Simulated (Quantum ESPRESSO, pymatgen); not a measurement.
# Which functional gets the lattice constants of Sn₂Pt right?

Sn₂Pt, cubic, space group Fm3̄m (No. 225); a = 6.439 Å, as measured (Journal of Alloys Compd. 215, 175 (1994)). The cell and the atoms were relaxed at zero pressure with three functionals in Quantum ESPRESSO.

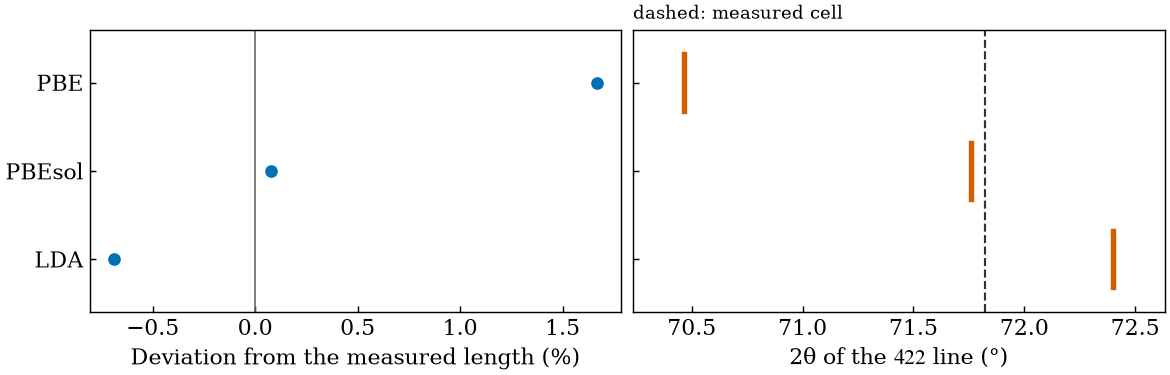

PBEsol comes closest to the measured volume (+0.2 %); LDA gives the smallest cell (−2.1 %) and PBE the largest (+5.1 %). LDA, PBEsol and PBE follow in their usual order: LDA binds most strongly, PBE least. In a powder pattern that matters: with Cu Kα radiation (1.5418 Å) the (422) line stands at 71.82° for the measured cell and between 70.47° and 72.40° for the computed ones, a smaller cell giving the larger angle. The computed cells leave out thermal expansion and zero-point motion, which usually make a real cell slightly larger; the temperature of the measurement isn't recorded.

| functional | a (Å) | volume (%) |
| --- | --- | --- |
| measured | 6.439 |  |
| LDA | 6.395 | −2.1 |
| PBEsol | 6.444 | +0.2 |
| PBE | 6.546 | +5.1 |

Measured cost of the runs behind these results (Sn2Pt), on shared hosts:

| program | run | level | atoms | k-mesh | cutoff | hardware | wall time |
| --- | --- | --- | --- | --- | --- | --- | --- |
| pymatgen | X-ray powder pattern | – | – | – | – | 4 threads of Arm Neoverse V2 | 1.4 s |
| Quantum ESPRESSO's pw.x | cell relaxation | PBE | 3 | 9×9×9 | 544.2 eV | 4 MPI ranks of Arm Neoverse V2 | 47 s |
| Quantum ESPRESSO's pw.x | cell relaxation | LDA | 3 | 9×9×9 | 544.2 eV | 4 MPI ranks of Arm Neoverse V2 | 40 s |
| Quantum ESPRESSO's pw.x | cell relaxation | PBEsol | 3 | 9×9×9 | 544.2 eV | 4 MPI ranks of Arm Neoverse V2 | 37 s |

[This study's Quantum ESPRESSO runs used version 7.5.]
